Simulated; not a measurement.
# Re: zone-centre modes as displacements

Re in the trigonal space group R3̄m, with a = 2.753 Å and c = 19.963 Å. The arrows show how the atoms move in one of the vibrations at the zone centre; half a period later all arrows turn round. Modes computed with PBEsol by linear response (a plane-wave cutoff of 420 eV and 21 × 21 × 21 k-points), at the computed lattice constants.

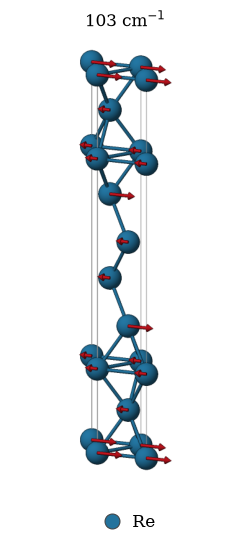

The mode at 103 cm⁻¹ is twofold, so the motion can also point elsewhere.

Re normally takes another structure (P6₃/mmc).

The underlying crystal structure is not the ambient form of Re, or its cell was measured under non-ambient conditions.

Cost of the run (DFPT phonons, PBEsol, Re, 3 atoms, k-mesh 21×21×21, cutoff 420 eV): 61 min of wall time on 4 threads of Intel Xeon at 2.50GHz (Skylake/Cascade Lake), shared host.
